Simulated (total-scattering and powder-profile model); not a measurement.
# The size of a CaIn₂ particle from small-angle scattering

A sphere 1.6 nm across, with 83 atoms, was cut from crystalline CaIn₂, and its scattering of X-rays was summed over all pairs of atoms. It lies in vacuum.

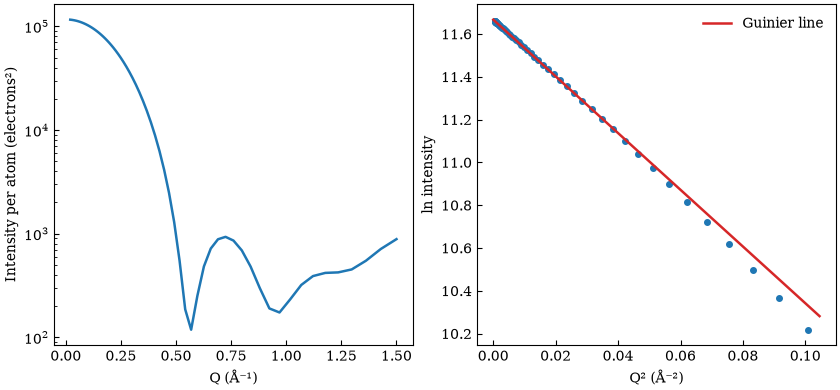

At small Q the intensity follows exp(−Q²R_g²/3). The slope of ln I against Q² is −13.3 Å², so R_g = √(3 × 13.3) = 6.3 Å; the atoms' positions give 6.2 Å. For a smooth sphere R_g = √(3/5) R, 6.2 Å for the radius of 8 Å. The first minimum, at 0.57 Å⁻¹, tells the size too: a sphere has it where QR = 4.49, so R = 8.0 Å. The run says nothing on whether this crystal structure is the stable one.

Values given without a source come from calculations.

Measured cost of a run of the study that this comes from (pymatgen, X-ray powder pattern, CaIn2): 2.3 s on 1 thread of Intel Xeon 6975P-C (Granite Rapids), shared host.
